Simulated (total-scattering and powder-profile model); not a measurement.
# Peak width and particle size: Ti₃Si

Ti₃Si (space group Fm3̄m, No. 225), with a = 6.289 Å (computed by DFT). The scattering of X-rays by spheres cut from this crystal, 1, 1.2 and 2.4 nm across, was summed over all pairs of atoms (Debye's formula). The particles keep the crystal's positions; real surfaces would relax.

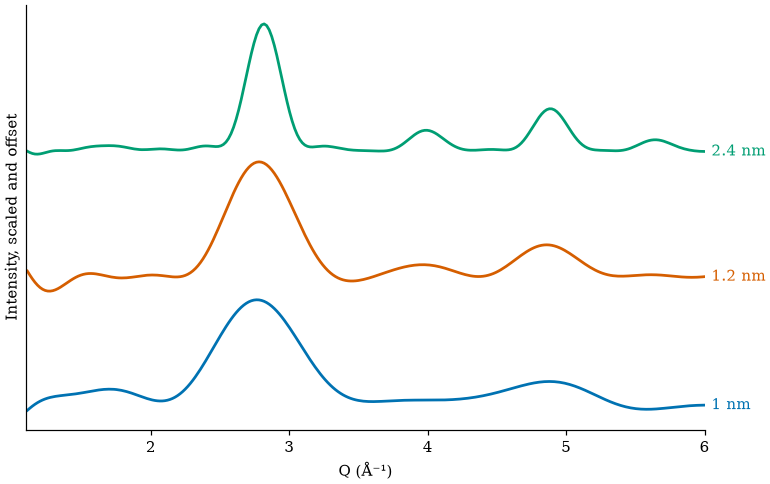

The strongest peak of the largest particle stands at 2.82 Å⁻¹. Its width at half height, counted from the valleys beside it, shrinks from 0.67 Å⁻¹ at 1 nm to 0.28 Å⁻¹ at 2.4 nm. A sphere of diameter D gives peaks about 7/D wide, 0.29 Å⁻¹ for 2.4 nm. The smallest particle has only 27 atoms, the largest 459. With so few, the lines of the crystal become broad humps. The run says nothing on whether this crystal structure is the stable one.

Measured cost of a run of the study that this comes from (pymatgen, X-ray powder pattern, Ti3Si): 1.9 s on 1 thread of Arm Neoverse V1, shared host.
